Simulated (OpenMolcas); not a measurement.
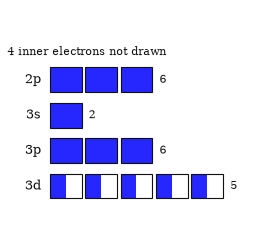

Figure 1. The outer shells of the leading configuration of the lowest level: a box for each of the 2l + 1 orbitals, shaded by the share of the shell that is filled, with the electron count at the right.

## Multiconfigurational calculation for Mn²⁺ (part 1 of 2)

System: Mn²⁺, among 8 point charges of −1.6 e at 1.74 Å, cube (Oh), whose field is part of the energies.
Method: state-averaged CASSCF, active space 5 electrons in the shell 3d, basis ANO-RCC-VTZP, DKH2 scalar Hamiltonian, spin-orbit coupling by RASSI with atomic mean-field integrals (OpenMolcas).

### The input
```
&GATEWAY
Coord
1

Mn 0.0 0.0 0.0
Basis=ANO-RCC-VTZP
Group=XYZ
NoMove
AngMom=0.0 0.0 0.0
AMFI
XField
4 Angstrom 0
1.004589 1.004589 1.004589 -1.600000
1.004589 1.004589 -1.004589 -1.600000
1.004589 -1.004589 1.004589 -1.600000
1.004589 -1.004589 -1.004589 -1.600000
&SEWARD
&RASSCF
FileOrb=start.orb
Symmetry=1
Spin=6
nActEl=5 0 0
Inactive=3 6
Ras2=5 0
CIRoot=1 1 1
SDav=1
CIMx=300
Iter=120 100
PrWF=0.3
OrbListing=Nothing
MaxOrb=0
SupSym
1
15 4 5 6 7 8 12 13 14 15 16 17 18 19 20 21
0
>>> COPY $Project.JobIph JOB001
&RASSCF
FileOrb=start.orb
Symmetry=1
Spin=4
nActEl=5 0 0
Inactive=3 6
Ras2=5 0
CIRoot=24 24 1
SDav=24
CIMx=300
Iter=120 100
PrWF=0.3
OrbListing=Nothing
MaxOrb=0
SupSym
1
15 4 5 6 7 8 12 13 14 15 16 17 18 19 20 21
0
>>> COPY $Project.JobIph JOB002
&RASSCF
FileOrb=start.orb
Symmetry=1
Spin=2
nActEl=5 0 0
Inactive=3 6
Ras2=5 0
CIRoot=75 75 1
SDav=75
CIMx=300
Iter=120 100
PrWF=0.3
OrbListing=Nothing
MaxOrb=0
SupSym
1
15 4 5 6 7 8 12 13 14 15 16 17 18 19 20 21
0
LevShft=1.5
>>> COPY $Project.JobIph JOB003
&RASSI
NrOfJobIphs=3 1 24 75
1
1 2 3 4 5 6 7 8 9 10 11 12 13 14 15 16 17 18 19 20 21 22 23 24
1 2 3 4 5 6 7 8 9 10 11 12 13 14 15 16 17 18 19 20 21 22 23 24 25 26 27
28 29 30 31 32 33 34 35 36 37 38 39 40 41 42 43 44 45 46 47 48 49 50 51
52 53 54 55 56 57 58 59 60 61 62 63 64 65 66 67 68 69 70 71 72 73 74 75
IphNames
JOB001
JOB002
JOB003
EJob
SpinOrbit
DIPRint=1.0
SOCoupling=1000.0
Subsets=2
Property=9
'ANGMOM' 1 'ANGMOM' 2 'ANGMOM' 3 'MLTPL  1' 1 'MLTPL  1' 2 'MLTPL  1' 3
'AMFI' 1 'AMFI' 2 'AMFI' 3
SOProperty=3
'ANGMOM' 1 'ANGMOM' 2 'ANGMOM' 3
```

The file start.orb holds starting orbitals from an earlier step. A driver script formed the levels outside the program, from RASSI's spin-orbit matrix and the active-space energies, averaged over the components of each term or state.

Launched with:
```bash
OMP_NUM_THREADS=1 MOLCAS_MEM=1689 MOLCAS_PROJECT=a pymolcas a.inp > a.log  # once for each step of the input, in one work folder
```

### The program's output (extracts)
```
--- SEWARD ---
Basis set label: MN.ANO-RCC...6S5P3D2F1G.

      Electronic valence basis set:
      ------------------
      Associated Effective Charge  25.000000 au
      Associated Actual Charge     25.000000 au
      Nuclear Model: Point charge

      Shell  nPrim  nBasis  Cartesian Spherical Contaminant
         s      21       6        X
         p      15       5        X
         d      10       3                 X
         f       6       2                 X
         g       4       1                 X
                  Relativistic Douglas-Kroll-Hess integrals:
                    - DKH order of Hamiltonian: 2
                    - DKH order of Properties : 0
                  Atomic mean-field integrals
--- RASSCF ---
Wave function specifications:
      -----------------------------

      Number of closed shell electrons          18
      Number of electrons in active shells       5
      Max number of holes in RAS1 space          0
      Max nr of electrons in RAS3 space          0
      Number of inactive orbitals                9
      Number of active orbitals                  5
      Number of secondary orbitals              45
      Spin quantum number                      2.5
      State symmetry                             1
Orbital specifications:
      -----------------------

      Symmetry species                           1   2
                                                ag  au
      Frozen orbitals                            0   0
      Inactive orbitals                          3   6
      Active orbitals                            5   0
      RAS1 orbitals                              0   0
      RAS2 orbitals                              5   0
      RAS3 orbitals                              0   0
      Secondary orbitals                        22  23
      Deleted orbitals                           0   0
      Number of basis functions                 30  29
      Number of CSFs                             1
      Number of root(s) required                 1
      Iter CI   SX   CI       RASSCF       Energy    max ROT     max BLB   max BLB  Level Ln srch  Step   QN
          iter iter root      energy       change     param      element    value   shift minimum  type update
 Nr of preliminary CI iterations:   1
      Total energies have been shifted. Add                -1000.00 au
        1   1   14    1  -164.39503032    0.00E+00  -3.48E-01*   7  15 1  9.44E-02*  0.00   0.00    SX    NO
        2   1   13    1  -164.40575961   -1.07E-02* -1.83E-01*   6  12 2 -1.02E-01*  0.00   0.00    SX    NO
        3   1   14    1  -164.42058695   -1.48E-02* -2.87E-01*   4  10 2  1.75E-01*  0.00   0.00    SX    NO
        4   1   13    1  -164.31810629    1.02E-01* -2.60E-01*   4  10 2 -2.86E-01*  0.00   0.00    SX    NO
        5   1   14    1  -164.37971477   -6.16E-02* -1.24E-01*   6  12 2  3.00E-01*  0.00   0.59    SX   YES
        6   1   12    1  -164.43272852   -5.30E-02* -5.28E-02    8  21 1  2.81E-02*  0.00   0.82    QN   YES
        7   1   13    1  -164.44160721   -8.88E-03*  6.54E-02    8  16 1  2.21E-02*  0.00   1.54    QN   YES
        8   1   13    1  -164.44395984   -2.35E-03*  1.57E-02    6  12 2  1.23E-02*  0.00   0.83    QN   YES
        9   1   13    1  -164.44424727   -2.87E-04*  8.18E-03    8  16 1  4.15E-03*  0.00   0.79    QN   YES
       10   1   12    1  -164.44431972   -7.25E-05*  3.18E-03    8  16 1  8.02E-04*  0.00   1.25    QN   YES
       11   1   11    1  -164.44432401   -4.29E-06*  5.51E-04    7  20 1  3.23E-04*  0.00   0.76    QN   YES
       12   1   10    1  -164.44432463   -6.22E-07* -1.05E-04    7  15 1 -5.19E-05   0.00   0.87    QN   YES
       13   1   10    1  -164.44432466   -2.97E-08* -4.15E-05    5  11 2 -1.61E-05   0.00   0.84    QN   YES
       14   1    7    1  -164.44432466   -1.61E-09   2.48E-06    4  17 1  1.01E-06   0.00   0.97    QN   YES
      Convergence after 14 iterations
       15   1    7    1  -164.44432466   -8.64E-12   2.48E-06    3  11 1  1.53E-07   0.00   0.97    QN   YES
      Natural orbitals and occupation numbers for root  1
      sym 1:   1.000000   1.000000   1.000000   1.000000   1.000000
::    RASSCF root number  1 Total energy:  -1164.44432466
--- RASSCF ---
Wave function specifications:
      -----------------------------

      Number of closed shell electrons          18
      Number of electrons in active shells       5
      Max number of holes in RAS1 space          0
      Max nr of electrons in RAS3 space          0
      Number of inactive orbitals                9
      Number of active orbitals                  5
      Number of secondary orbitals              45
      Spin quantum number                      1.5
      State symmetry                             1
Orbital specifications:
      -----------------------

      Symmetry species                           1   2
                                                ag  au
      Frozen orbitals                            0   0
      Inactive orbitals                          3   6
      Active orbitals                            5   0
      RAS1 orbitals                              0   0
      RAS2 orbitals                              5   0
      RAS3 orbitals                              0   0
      Secondary orbitals                        22  23
      Deleted orbitals                           0   0
      Number of basis functions                 30  29
      Number of CSFs                            24
      Number of root(s) required                24
      Iter CI   SX   CI       RASSCF       Energy    max ROT     max BLB   max BLB  Level Ln srch  Step   QN
          iter iter root      energy       change     param      element    value   shift minimum  type update
 Nr of preliminary CI iterations:   1
      Total energies have been shifted. Add                -1000.00 au
        1   1    7    0  -164.27199444    0.00E+00   8.42E-02    5  13 1 -2.49E-02*  0.00   0.00    SX    NO
        2   1   13    0  -164.26444043    7.55E-03*  1.43E-01*   4  12 2 -7.31E-02*  0.00   0.00    SX    NO
        3   1   14    0  -164.25525634    9.18E-03*  3.90E-01*   4  12 2  1.25E-01*  0.00   0.00    SX    NO
        4   1   12    0  -164.04817745    2.07E-01*  3.05E-01*   4  12 2 -3.45E-01*  0.00   0.00    SX    NO
        5   1   14    0  -164.18611945   -1.38E-01*  7.39E-02    4  12 2  3.49E-01*  0.00   0.65    QN   YES
        6   1   13    0  -164.25891728   -7.28E-02*  7.78E-02    4  12 2  8.32E-02*  0.00   1.15    QN   YES
        7   1   14    0  -164.27242587   -1.35E-02*  2.62E-02    4  12 2  2.17E-02*  0.00   1.20    QN   YES
        8   1   13    0  -164.27377986   -1.35E-03*  3.95E-03    6  19 1 -5.43E-03*  0.00   1.07    QN   YES
        9   1   13    0  -164.27386226   -8.24E-05* -2.34E-03    4  12 2 -2.06E-03*  0.00   0.87    QN   YES
       10   1   11    0  -164.27386678   -4.51E-06*  1.14E-03    6  14 1 -6.27E-04*  0.00   0.71    QN   YES
       11   1   11    0  -164.27386820   -1.42E-06* -2.28E-04    7  20 1  1.37E-04*  0.00   0.81    QN   YES
       12   1   10    0  -164.27386833   -1.33E-07*  2.34E-05    4  12 2 -3.01E-05   0.00   0.93    QN   YES
       13   1    6    0  -164.27386834   -1.87E-09  -2.71E-06    4  12 2  2.32E-06   0.00   0.94    QN   YES
      Convergence after 13 iterations
       14   1    6    0  -164.27386834   -1.05E-11  -2.71E-06    4  12 2 -2.17E-07   0.00   0.94    QN   YES
      Natural orbitals and occupation numbers for root  1
      sym 1:   0.989470   1.892992   0.934006   0.109584   1.073948
      Natural orbitals and occupation numbers for root  2
      sym 1:   1.893903   0.989331   0.108671   0.935093   1.073003
      Natural orbitals and occupation numbers for root  3
      sym 1:   0.045060   0.996658   0.998677   1.004617   1.954988
::    RASSCF root number  1 Total energy:  -1164.33933978
::    RASSCF root number  2 Total energy:  -1164.33933978
::    RASSCF root number  3 Total energy:  -1164.33933978
::    RASSCF root number  4 Total energy:  -1164.33077193
::    RASSCF root number  5 Total energy:  -1164.33077193
::    RASSCF root number  6 Total energy:  -1164.33013962
::    RASSCF root number  7 Total energy:  -1164.31761251
::    RASSCF root number  8 Total energy:  -1164.31761251
::    RASSCF root number  9 Total energy:  -1164.31761251
::    RASSCF root number 10 Total energy:  -1164.28386024
::    RASSCF root number 11 Total energy:  -1164.28386024
::    RASSCF root number 12 Total energy:  -1164.28219891
::    RASSCF root number 13 Total energy:  -1164.28219891
::    RASSCF root number 14 Total energy:  -1164.28219891
::    RASSCF root number 15 Total energy:  -1164.27751249
::    RASSCF root number 16 Total energy:  -1164.24724071
::    RASSCF root number 17 Total energy:  -1164.24724071
::    RASSCF root number 18 Total energy:  -1164.24724071
::    RASSCF root number 19 Total energy:  -1164.19901333
::    RASSCF root number 20 Total energy:  -1164.19901333
::    RASSCF root number 21 Total energy:  -1164.19901333
::    RASSCF root number 22 Total energy:  -1164.19323596
::    RASSCF root number 23 Total energy:  -1164.19323596
::    RASSCF root number 24 Total energy:  -1164.19323596
--- RASSCF ---
Wave function specifications:
      -----------------------------

      Number of closed shell electrons          18
      Number of electrons in active shells       5
      Max number of holes in RAS1 space          0
      Max nr of electrons in RAS3 space          0
      Number of inactive orbitals                9
      Number of active orbitals                  5
      Number of secondary orbitals              45
      Spin quantum number                      0.5
      State symmetry                             1
Orbital specifications:
      -----------------------

      Symmetry species                           1   2
                                                ag  au
      Frozen orbitals                            0   0
      Inactive orbitals                          3   6
      Active orbitals                            5   0
      RAS1 orbitals                              0   0
      RAS2 orbitals                              5   0
      RAS3 orbitals                              0   0
      Secondary orbitals                        22  23
      Deleted orbitals                           0   0
      Number of basis functions                 30  29
      Number of CSFs                            75
      Number of root(s) required                75
      Iter CI   SX   CI       RASSCF       Energy    max ROT     max BLB   max BLB  Level Ln srch  Step   QN
          iter iter root      energy       change     param      element    value   shift minimum  type update
 Nr of preliminary CI iterations:   1
      Total energies have been shifted. Add                -1000.00 au
        1   1    8    0  -164.17271075    0.00E+00   1.08E-02    7  15 1 -1.51E-02*  0.38   0.00    SX    NO
        2   1   12    0  -164.17325308   -5.42E-04* -3.89E-03    6  10 2 -1.49E-02*  0.37   0.00    SX    NO
        3   1   11    0  -164.17334371   -9.06E-05*  2.75E-03    6  10 2  6.18E-03*  0.37   0.00    SX    NO
        4   1   10    0  -164.17337154   -2.78E-05*  2.03E-03    6  10 2 -5.33E-03*  0.37   0.00    SX    NO
        5   1   11    0  -164.17338285   -1.13E-05* -7.09E-04    6  10 2  3.36E-03*  0.37   0.60    QN   YES
        6   1    8    0  -164.17339204   -9.19E-06*  1.55E-04    7  15 1 -1.43E-04*  0.37   1.02    QN   YES
        7   1    7    0  -164.17339217   -1.27E-07*  1.48E-04    7  15 1 -5.40E-05   0.37   1.96    LS   YES
        8   1    8    0  -164.17339221   -3.98E-08* -4.11E-05    8  16 1  4.00E-05   0.37   1.00    QN   YES
        9   1    7    0  -164.17339221   -7.99E-09   1.59E-05    6  10 2  1.26E-05   0.37   1.28    QN   YES
      Convergence after  9 iterations
       10   1    7    0  -164.17339222   -8.59E-10   1.59E-05    6  10 2  6.74E-06   0.37   1.28    QN   YES
      Natural orbitals and occupation numbers for root  1
      sym 1:   0.179735   0.913868   1.101911   0.987695   1.816791
      Natural orbitals and occupation numbers for root  2
      sym 1:   1.660549   0.344205   0.743492   1.259916   0.991838
      Natural orbitals and occupation numbers for root  3
      sym 1:   1.289353   1.631127   0.371491   0.711106   0.996923
::    RASSCF root number  1 Total energy:  -1164.28301923
::    RASSCF root number  2 Total energy:  -1164.28301923
::    RASSCF root number  3 Total energy:  -1164.28301923
::    RASSCF root number  4 Total energy:  -1164.27692662
::    RASSCF root number  5 Total energy:  -1164.26923522
::    RASSCF root number  6 Total energy:  -1164.26853209
::    RASSCF root number  7 Total energy:  -1164.26853208
::    RASSCF root number  8 Total energy:  -1164.26853208
::    RASSCF root number  9 Total energy:  -1164.26429281
::    RASSCF root number 10 Total energy:  -1164.26429281
::    RASSCF root number 11 Total energy:  -1164.26429281
::    RASSCF root number 12 Total energy:  -1164.25895832
::    RASSCF root number 13 Total energy:  -1164.25895832
::    RASSCF root number 14 Total energy:  -1164.24940224
::    RASSCF root number 15 Total energy:  -1164.24940224
::    RASSCF root number 16 Total energy:  -1164.24940224
::    RASSCF root number 17 Total energy:  -1164.24045293
::    RASSCF root number 18 Total energy:  -1164.24045293
::    RASSCF root number 19 Total energy:  -1164.23888685
::    RASSCF root number 20 Total energy:  -1164.23888685
::    RASSCF root number 21 Total energy:  -1164.23888685
::    RASSCF root number 22 Total energy:  -1164.22754492
::    RASSCF root number 23 Total energy:  -1164.22754492
::    RASSCF root number 24 Total energy:  -1164.22754492
::    RASSCF root number 25 Total energy:  -1164.22688401
::    RASSCF root number 26 Total energy:  -1164.22688401
::    RASSCF root number 27 Total energy:  -1164.22688401
::    RASSCF root number 28 Total energy:  -1164.22407727
::    RASSCF root number 29 Total energy:  -1164.22407727
::    RASSCF root number 30 Total energy:  -1164.22184928
```

(Continued in part 2.) Outcome of the run: converged.

Timing: the OpenMolcas run behind this took 49 s (wall time) on one thread (processor not recorded).
